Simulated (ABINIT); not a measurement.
# Beyond one shot: GaAs (F-43m)

Wanted: G0W0 and self-consistent gaps of GaAs (F-43m), with the cost of the cycles.

Method: LDA and many-body steps on it, plane waves, in ABINIT 10.8.3.

**The experiments to reproduce.**

- Gap 1.51 eV: band-edge emission energy from PL (direct gap at Gamma); photoluminescence, 633 nm excitation; 77 K; bulk crystal (MBE GaAs matrix around a thin InAs wetting layer on semi-insulating GaAs (100)) (“Photoluminescence of InAs/GaAs quantum dots under direct two-photon excitation”, 2020, pmc:7331710).

- Gap 1.42 eV: band-edge photoluminescence emission energy of the GaAs substrate; time-integrated photoluminescence; 300 K; bulk crystal ((001) GaAs substrate beneath GaBiAs epilayers) (“Investigation of the anisotropic electron g factor as a probe of the electronic structure of GaBixAs1-x/GaAs epilayers”, 2014, arxiv:1409.8467).

- Gap 1.418 ± 0.005 eV: direct gap E0 at Gamma from PR; modulated photoreflectance, low-field lineshape fit; 300 K; bulk crystal (semi-insulating GaAs(001) reference substrate) (“Evidence of valence band perturbations in GaAsN/GaAs(001): A combined variable-angle spectroscopic ellipsometry and modulated photoreflectance investigation”, 2008, arxiv:0805.2212).

- Gap 1.412 ± 0.01 eV: direct gap E0 at Gamma from ellipsometry; variable-angle spectroscopic ellipsometry, parametric critical-point fit; 300 K; bulk crystal (semi-insulating GaAs(001) reference substrate with native oxide) (“Evidence of valence band perturbations in GaAsN/GaAs(001): A combined variable-angle spectroscopic ellipsometry and modulated photoreflectance investigation”, 2008, arxiv:0805.2212).

### 1. The structure

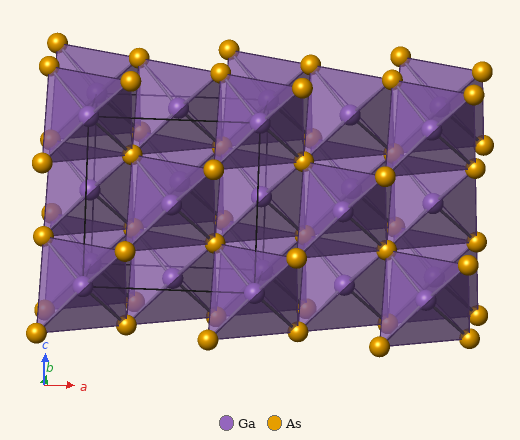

The starting structure, seen slightly off an axis (gallium purple, arsenic orange). 2×1×1 cells are drawn. This picture shows the conventional cell, with its axes. Some periodic images of atoms are drawn too.

Coordinates:

```cif
data_structure
_symmetry_space_group_name_H-M 'F-43m'
_symmetry_Int_Tables_number 216
_cell_length_a 5.6537
_cell_length_b 5.6537
_cell_length_c 5.6537
_cell_angle_alpha 90.000
_cell_angle_beta 90.000
_cell_angle_gamma 90.000
_cell_volume 180.72
loop_
_atom_site_label
_atom_site_type_symbol
_atom_site_symmetry_multiplicity
_atom_site_Wyckoff_symbol
_atom_site_fract_x
_atom_site_fract_y
_atom_site_fract_z
_atom_site_occupancy
Ga1 Ga 4 a 0.00000 0.00000 0.00000 1
As1 As 4 d 0.25000 0.25000 0.75000 1
```

The cell and positions come from the Crystallography Open Database and are kept as given unless a step says otherwise.

### 2. Empty states on the mesh, 4×4×4 mesh, 247 bands

This step: ABINIT 10.8.3; DFT, LDA, plane waves, norm-conserving pseudopotentials.

The sums over transitions need many empty states on a uniform mesh; this step solves for them.

run.abi

```
acell 3*1.0 Angstrom
rprim 
  0.000000000000 2.826850000000 2.826850000000
  2.826850000000 0.000000000000 2.826850000000
  2.826850000000 2.826850000000 0.000000000000
ntypat 2
znucl 31 33
natom 2
typat 1 2
xred 
  0.000000000000 0.000000000000 0.000000000000
  0.250000000000 0.250000000000 0.250000000000
pp_dirpath "pseudos"
pseudos "Ga.upf, As.upf"
ecut 45
ngkpt 4 4 4
nshiftk 1
shiftk 0 0 0
kptopt 1
chksymbreak 0
irdden 1
istwfk *1
nband 247
prtvol 0
optdriver 6
gwr_task "HDIAGO"
paral_kgb 0
occopt 1
indata_prefix "in"
outdata_prefix "out"
tmpdata_prefix "tmp"
```

On the command line:

```console
$ OMP_NUM_THREADS=1 mpirun -n 4 abinit run.abi > log
```

The program printed:

```text
.Version 10.8.3 of ABINIT. v10.8.2 released Aug 2026.

 Symmetries : space group F-4 3 m (#216); Bravais cF (face-center cubic)
[... echo of the input left out ...]
== DATASET  1 ==================================================================
-   mpi_nproc: 4, omp_nthreads: 1 (-1 if OMP is not activated)

--- !DatasetInfo
iteration_state: {dtset: 1, }
dimensions: {natom: 2, nkpt: 8, mband: 247, nsppol: 1, nspinor: 1, nspden: 1, mpw: 4477, }
cutoff_energies: {ecut:  45.0, pawecutdg:  -1.0, }
[...]
Direct band gap semiconductor
 Fundamental gap:     0.266 (eV)
   VBM:     5.365 (eV) at k: [ 0.0000E+00,  0.0000E+00,  0.0000E+00]
   CBM:     5.631 (eV) at k: [ 0.0000E+00,  0.0000E+00,  0.0000E+00]
 Direct gap:         0.266 (eV) at k: [ 0.0000E+00,  0.0000E+00,  0.0000E+00]

== END DATASET(S) ==============================================================
================================================================================

 -outvars: echo values of variables after computation  --------
           etotal      0.0000000000E+00
            nband         247
             nkpt           8
          spgroup         216
 [... the other variables as echoed above ...]

 Calculation completed.
```

Elapsed: 2.1 min, on 4 MPI ranks of Arm Neoverse V1, shared host; peak memory 4.4 GiB; 8.3 min of CPU time.

This step gave:

- gap: 0.2656 eV
- k of the valence top: 0, 0, 0
- k of the conduction bottom: 0, 0, 0
- least direct gap: 0.2656 eV
- k points computed: 8
- lowest point of the top converged band, above the valence top: 153.4332 eV

On this mesh the gap is 0.266 eV.

The density comes from a self-consistent run that is not shown.

### 3. Screening, 4×4×4 mesh, 239 bands, screening to 244.9 eV

The RPA dielectric matrix is built and inverted for each q.

This step: RPA screening on LDA, plane waves, norm-conserving pseudopotentials.

run.abi, as its differences from that of step 2:

```diff
@@ -20,10 +20,11 @@
 chksymbreak 0
-irdden 1
 istwfk *1
-nband 247
-prtvol 0
-optdriver 6
-gwr_task "HDIAGO"
-paral_kgb 0
 occopt 1
+irdwfk 1
+optdriver 3
+nband 239
+ecuteps 9
+inclvkb 2
+awtr 1
+symchi 1
 indata_prefix "in"
```

The program printed:

```text
.Version 10.8.3 of ABINIT. v10.8.2 released Aug 2026.

 Symmetries : space group F-4 3 m (#216); Bravais cF (face-center cubic)
[... echo of the input left out ...]
== DATASET  1 ==================================================================
-   mpi_nproc: 4, omp_nthreads: 1 (-1 if OMP is not activated)

--- !DatasetInfo
iteration_state: {dtset: 1, }
dimensions: {natom: 2, nkpt: 8, mband: 239, nsppol: 1, nspinor: 1, nspden: 1, mpw: 4477, }
cutoff_energies: {ecut:  45.0, pawecutdg:  -1.0, }
electrons: {nelect:   4.40000000E+01, charge:   0.00000000E+00, occopt:   1.00000000E+00, tsmear:   1.00000000E-02, }

 SCREENING: Calculation of the susceptibility and dielectric matrices

 Based on a program developped by R.W. Godby, V. Olevano, G. Onida, and L. Reining.
 Incorporated in ABINIT by V. Olevano, G.-M. Rignanese, and M. Torrent.
.Using double precision arithmetic ; gwpc =  8

[... cell and pseudopotentials left out ...]
--------------------------------------------------------------------------------

 ==== K-mesh for the wavefunctions ====
 Number of points in the irreducible wedge :     8
[... list of points left out ...]
 Together with 24 symmetry operations and time-reversal symmetry
 yields    64 points in the full Brillouin Zone.

 ==== Q-mesh for the screening function ====
 Number of points in the irreducible wedge :     8
[... list of points left out ...]
 Together with 24 symmetry operations and time-reversal symmetry
 yields    64 points in the full Brillouin Zone.

 setmesh: FFT mesh size selected  =    36x   36x   36
          total number of points  =        46656

 vcoul_init : cutoff-mode = AUXILIARY_FUNCTION
 q-points for optical limit:   1
     1)      0.000010    0.000020    0.000030

- screening: taking advantage of time-reversal symmetry
- Maximum band index for partially occupied states nbvw = 22
- Remaining bands to be divided among processors   nbcw = 217
- Number of bands treated by each node ~54

 Number of electrons calculated from density =   44.0000; Expected =   44.0000
 average of density, n =  0.144317
 r_s =    1.1827
 omega_plasma =   36.6450 [eV]

 calculating chi0 at frequencies [eV] :
  1    0.000000E+00    0.000000E+00
  2    0.000000E+00    3.664498E+01

--------------------------------------------------------------------------------
  q-point number  1        q = ( 0.000000, 0.000000, 0.000000) [r.l.u.]
--------------------------------------------------------------------------------
[... chi0 elements left out ...]
 For q-point:  0.000010 0.000020 0.000030
  dielectric constant = 820.8285
  dielectric constant without local fields = 897.2426

  Average fulfillment of the sum rule on Im[epsilon] for q-point    1 :     55.07  [%]
[... wings left out ...]
  q-point number  2        q = ( 0.250000, 0.000000, 0.000000) [r.l.u.]
--------------------------------------------------------------------------------
[... chi0 elements left out ...]
  Average fulfillment of the sum rule on Im[epsilon] for q-point    2 :     62.29  [%]

 [... 6 further q-points ...]
```

It took 4.6 min on 4 MPI ranks; peak memory 2.3 GiB; 19 min of CPU time.

This step gave:

```
ε∞ with local fields, on this mesh, along the program's q direction : 820.8
the same without local fields                                       : 897.2
plasma frequency                                                    : 36.65 eV
plane waves in the screening matrix                                 : 411
```

Local fields lower ε∞ by 9 %. The value itself is an artefact of the mesh, where one narrow direct gap carries too much weight.

### 4. G0W0

The self-energy is evaluated for the states that the input lists, and the levels follow from it, in one-shot runs by the linearised quasiparticle equation.

This step: G0W0 on LDA, plane waves, norm-conserving pseudopotentials.

run.abi, as its differences from that of step 3:

```diff
@@ -23,8 +23,19 @@
 irdwfk 1
-optdriver 3
+optdriver 4
 nband 239
+gwcalctyp 0
+ecutsigx 45
+symsigma 1
+nkptgw 3
+kptgw 
+  0.0000000000 0.0000000000 0.0000000000
+  0.5000000000 0.0000000000 0.0000000000
+  0.5000000000 0.5000000000 0.0000000000
+bdgw 
+  20 26
+  21 25
+  21 24
 ecuteps 9
-inclvkb 2
-awtr 1
-symchi 1
+irdscr 1
+ppmodel 1
 indata_prefix "in"
```

The program printed:

```text
.Version 10.8.3 of ABINIT. v10.8.2 released Aug 2026.

 Symmetries : space group F-4 3 m (#216); Bravais cF (face-center cubic)
[... echo of the input left out ...]
== DATASET  1 ==================================================================
-   mpi_nproc: 4, omp_nthreads: 1 (-1 if OMP is not activated)

--- !DatasetInfo
iteration_state: {dtset: 1, }
dimensions: {natom: 2, nkpt: 8, mband: 239, nsppol: 1, nspinor: 1, nspden: 1, mpw: 4477, }
cutoff_energies: {ecut:  45.0, pawecutdg:  -1.0, }
electrons: {nelect:   4.40000000E+01, charge:   0.00000000E+00, occopt:   1.00000000E+00, tsmear:   1.00000000E-02, }

 SIGMA: Calculation of the GW corrections

 Based on a program developped by R.W. Godby, V. Olevano, G. Onida, and L. Reining.
 Incorporated in ABINIT by V. Olevano, G.-M. Rignanese, and M. Torrent.
.Using double precision arithmetic ; gwpc =  8

[... cell and pseudopotentials left out ...]
--------------------------------------------------------------------------------

 ==== K-mesh for the wavefunctions ====
 Number of points in the irreducible wedge :     8
[... list of points left out ...]
 Together with 24 symmetry operations and time-reversal symmetry
 yields    64 points in the full Brillouin Zone.

 ==== Q-mesh for screening function ====
 Number of points in the irreducible wedge :     8
[... list of points left out ...]
 Together with 24 symmetry operations and time-reversal symmetry
 yields    64 points in the full Brillouin Zone.

 vcoul_init : cutoff-mode = AUXILIARY_FUNCTION
 q-points for optical limit:   1
     1)      0.000010    0.000020    0.000030
 setmesh: FFT mesh size selected  =    45x   45x   45
          total number of points  =        91125

 Number of electrons calculated from density =   44.0000; Expected =   44.0000
 average of density, n =  0.144317
 r_s =    1.1827
 omega_plasma =   36.6450 [eV]

 === KS Band Gaps ===
  >>>> For spin  1
   Minimum direct gap =   0.2656 [eV], located at k-point      :   0.0000  0.0000  0.0000
   Fundamental gap    =   0.2656 [eV], Top of valence bands at :   0.0000  0.0000  0.0000
                                       Bottom of conduction at :   0.0000  0.0000  0.0000
 SIGMA fundamental parameters:
 PLASMON POLE MODEL  1
 number of plane-waves for SigmaX                 4477
 number of plane-waves for SigmaC and W            411
 number of plane-waves for wavefunctions          4477
 number of bands                                   239
 number of independent spin polarizations            1
 number of spinorial components                      1
 number of k-points in IBZ                           8
 number of q-points in IBZ                           8
 number of symmetry operations                      24
 number of k-points in BZ                           64
 number of q-points in BZ                           64
 number of frequencies for dSigma/dE                 9
 frequency step for dSigma/dE [eV]                0.25
 number of omega for Sigma on real axis              0
 max omega for Sigma on real axis  [eV]           0.00
 zcut for avoiding poles [eV]                     0.10

 EPSILON^-1 parameters (SCR file):
 dimension of the eps^-1 matrix on file            411
 dimension of the eps^-1 matrix used               411
 number of plane-waves for wavefunctions          4477
 number of bands                                   239
 number of q-points in IBZ                           8
 number of frequencies                               2
 number of real frequencies                          1
 number of imag frequencies                          1

 matrix elements of self-energy operator (all in [eV])

 Perturbative Calculation

--- !SelfEnergy_ee
iteration_state: {dtset: 1, }
kpoint     : [   0.000,    0.000,    0.000, ]
spin       : 1
KS_gap     :    0.266
QP_gap     :    1.092
Delta_QP_KS:    0.827
data: !SigmaeeData |
     Band     E0 <VxcDFT>   SigX SigC(E0)      Z dSigC/dE  Sig(E)    E-E0       E
       20   5.365 -14.734 -16.019   0.933   0.800  -0.250 -15.016  -0.282   5.083
       21   5.365 -14.734 -16.019   0.933   0.800  -0.250 -15.016  -0.282   5.083
       22   5.365 -14.734 -16.019   0.933   0.800  -0.250 -15.016  -0.282   5.083
       23   5.631 -15.476 -10.786  -4.013   0.803  -0.245 -14.932   0.545   6.176
       24   9.047 -11.942  -7.060  -4.526   0.804  -0.244 -11.656   0.286   9.333
       25   9.047 -11.942  -7.060  -4.526   0.804  -0.244 -11.656   0.286   9.333
[...]
--- !SelfEnergy_ee
iteration_state: {dtset: 1, }
kpoint     : [   0.500,    0.000,    0.000, ]
spin       : 1
KS_gap     :    1.979
QP_gap     :    2.680
Delta_QP_KS:    0.701
data: !SigmaeeData |
     Band     E0 <VxcDFT>   SigX SigC(E0)      Z dSigC/dE  Sig(E)    E-E0       E
[...]
--- !SelfEnergy_ee
iteration_state: {dtset: 1, }
kpoint     : [   0.500,    0.500,    0.000, ]
spin       : 1
KS_gap     :    4.033
QP_gap     :    4.580
Delta_QP_KS:    0.547
data: !SigmaeeData |
     Band     E0 <VxcDFT>   SigX SigC(E0)      Z dSigC/dE  Sig(E)    E-E0       E
[...]
22   2.679 -12.776 -15.046   1.701   0.789  -0.267 -13.225  -0.449   2.230
       23   6.712 -10.312  -6.167  -4.024   0.816  -0.225 -10.213   0.098   6.810
       24   6.916 -11.585  -7.292  -4.059   0.812  -0.232 -11.395   0.190   7.106

== END DATASET(S) ==============================================================
================================================================================

 -outvars: echo values of variables after computation  --------
           etotal      0.0000000000E+00
            nband         239
             nkpt           8
          spgroup         216
 [... the other variables as echoed above ...]

 Calculation completed.
```

The job ended after 90 s (4 MPI ranks; peak memory 2.2 GiB; 6 min of CPU time).

This step gave:

- G0W0 gap on the points computed: 1.093 eV
- starting gap on the mesh: 0.2656 eV
- k of the valence top: 0, 0, 0
- k of the conduction bottom: 0, 0, 0
- Z at the valence top: 0.8
- Z at the conduction bottom: 0.803
- least direct G0W0 gap on the computed points: 1.093 eV

The gap on the mesh goes from 0.27 eV to 1.09 eV, a correction of +0.83 eV.

### 5. evGW0, cycle 1

This step: evGW0 on LDA, plane waves, norm-conserving pseudopotentials.

run.abi, as its differences from that of step 4:

```diff
@@ -25,14 +25,24 @@
 nband 239
-gwcalctyp 0
+gwcalctyp 10
 ecutsigx 45
 symsigma 1
-nkptgw 3
+nkptgw 8
 kptgw 
   0.0000000000 0.0000000000 0.0000000000
+  0.2500000000 0.0000000000 0.0000000000
   0.5000000000 0.0000000000 0.0000000000
+  0.2500000000 0.2500000000 0.0000000000
+  0.5000000000 0.2500000000 0.0000000000
+  -0.2500000000 0.2500000000 0.0000000000
   0.5000000000 0.5000000000 0.0000000000
+  -0.2500000000 0.5000000000 0.2500000000
 bdgw 
   20 26
-  21 25
-  21 24
+  20 26
+  20 26
+  20 26
+  20 26
+  20 26
+  20 26
+  20 26
 ecuteps 9
```

The program printed:

```text
.Version 10.8.3 of ABINIT. v10.8.2 released Aug 2026.

 Symmetries : space group F-4 3 m (#216); Bravais cF (face-center cubic)
[... echo of the input left out ...]
== DATASET  1 ==================================================================
-   mpi_nproc: 4, omp_nthreads: 1 (-1 if OMP is not activated)

--- !DatasetInfo
iteration_state: {dtset: 1, }
dimensions: {natom: 2, nkpt: 8, mband: 239, nsppol: 1, nspinor: 1, nspden: 1, mpw: 4477, }
cutoff_energies: {ecut:  45.0, pawecutdg:  -1.0, }
electrons: {nelect:   4.40000000E+01, charge:   0.00000000E+00, occopt:   1.00000000E+00, tsmear:   1.00000000E-02, }

 SIGMA: Calculation of the GW corrections

 Based on a program developped by R.W. Godby, V. Olevano, G. Onida, and L. Reining.
 Incorporated in ABINIT by V. Olevano, G.-M. Rignanese, and M. Torrent.
.Using double precision arithmetic ; gwpc =  8

[... cell and pseudopotentials left out ...]
--------------------------------------------------------------------------------

 ==== K-mesh for the wavefunctions ====
 Number of points in the irreducible wedge :     8
[... list of points left out ...]
 Together with 24 symmetry operations and time-reversal symmetry
 yields    64 points in the full Brillouin Zone.

 ==== Q-mesh for screening function ====
 Number of points in the irreducible wedge :     8
[... list of points left out ...]
 Together with 24 symmetry operations and time-reversal symmetry
 yields    64 points in the full Brillouin Zone.

 vcoul_init : cutoff-mode = AUXILIARY_FUNCTION
 q-points for optical limit:   1
     1)      0.000010    0.000020    0.000030
 setmesh: FFT mesh size selected  =    45x   45x   45
          total number of points  =        91125

 Number of electrons calculated from density =   44.0000; Expected =   44.0000
[...]
spin       : 1
KS_gap     :    4.033
QP_gap     :    4.580
Delta_QP_KS:    0.547
data: !SigmaeeData |
     Band     E_DFT   <VxcDFT>   E(N-1)  <Hhartree>   SigX  SigC[E(N-1)]    Z     dSigC/dE  Sig[E(N)]  DeltaE  E(N)_pert E(N)_diago
[...]
--- !SelfEnergy_ee
iteration_state: {dtset: 1, }
kpoint     : [  -0.250,    0.500,    0.250, ]
spin       : 1
KS_gap     :    7.896
QP_gap     :    8.846
Delta_QP_KS:    0.950
data: !SigmaeeData |
     Band     E_DFT   <VxcDFT>   E(N-1)  <Hhartree>   SigX  SigC[E(N-1)]    Z     dSigC/dE  Sig[E(N)]  DeltaE  E(N)_pert E(N)_diago
[...]
25    10.660   -12.185    10.660    22.845    -6.593    -5.136     0.794    -0.259   -11.823     0.362    11.022    11.115
       26    11.321   -10.732    11.321    22.053    -5.649    -4.882     0.807    -0.239   -10.570     0.162    11.483    11.521

 New Fermi energy :        2.080314E-01 Ha ,    5.660824E+00 eV

 === QP Band Gaps ===
  >>>> For spin  1
   Minimum direct gap =   1.2959 [eV], located at k-point      :   0.0000  0.0000  0.0000
   Fundamental gap    =   1.2959 [eV], Top of valence bands at :   0.0000  0.0000  0.0000
                                       Bottom of conduction at :   0.0000  0.0000  0.0000

 writing QP data on file : out_QPS

 Convergence of QP corrections
 >>>>> For spin  1 <<<<<
.  kptgw no:  1; Maximum DeltaE = ( -11.879  -0.000) for band index:  4
.  kptgw no:  2; Maximum DeltaE = ( -12.313  -0.000) for band index:  7
.  kptgw no:  3; Maximum DeltaE = ( -13.625   0.000) for band index:  1
[...]
.  kptgw no:  7; Maximum DeltaE = (  -0.379   0.000) for band index:  1
.  kptgw no:  8; Maximum DeltaE = (  -0.407   0.000) for band index:  1

== END DATASET(S) ==============================================================
================================================================================

 -outvars: echo values of variables after computation  --------
           etotal      0.0000000000E+00
            nband         239
             nkpt           8
          spgroup         216
 [... the other variables as echoed above ...]

 Calculation completed.
```

The job ended after 9.1 min (4 MPI ranks; peak memory 2.4 GiB; 36 min of CPU time).

Numbers from this step:

- quasiparticle gap on the mesh: 1.296 eV
- gap of the density functional on the mesh: 0.2656 eV
- k of the valence top: 0, 0, 0
- k of the conduction bottom: 0, 0, 0
- Z at the valence top: 0.8
- Z at the conduction bottom: 0.803
- least direct quasiparticle gap on the computed points: 1.296 eV

Against G0W0 in ABINIT (4×4×4 mesh, 239 bands, screening to 244.9 eV, Godby-Needs plasmon pole), the gap moves by +0.203 eV. This first cycle still uses the starting levels; it takes the full correction, at all points of the mesh, and its linearised value is 1.093 eV.

(Part 1 of 3 ends here.)

[Paths, hosts, dates, memory and timing lines, banners, echoed tables and standing remarks are left out of the program output.]

[Logs are printed without paths, hosts, clocks, repeated set-up lines and the standing remarks that a program may print on its own settings, such as how far it seeks lower states.]

[Runs of the session that timed out or met a known fault of the program may be left out.]

[Hosts, paths, dates, database ids (printed as entryN), source tags and the programs' standing remarks are cut or masked in the printed files.]

[G0W0 gaps are taken among the corrected bands and points alone; a level outside them can change the order at an edge.]

[Where the unnamed code stands beside ABINIT at settings called matched, ABINIT's density can come from a denser mesh and the files from another edition; pairs whose starting gaps differed by over 0.03 eV were left out, so agreement reads better than it is.]
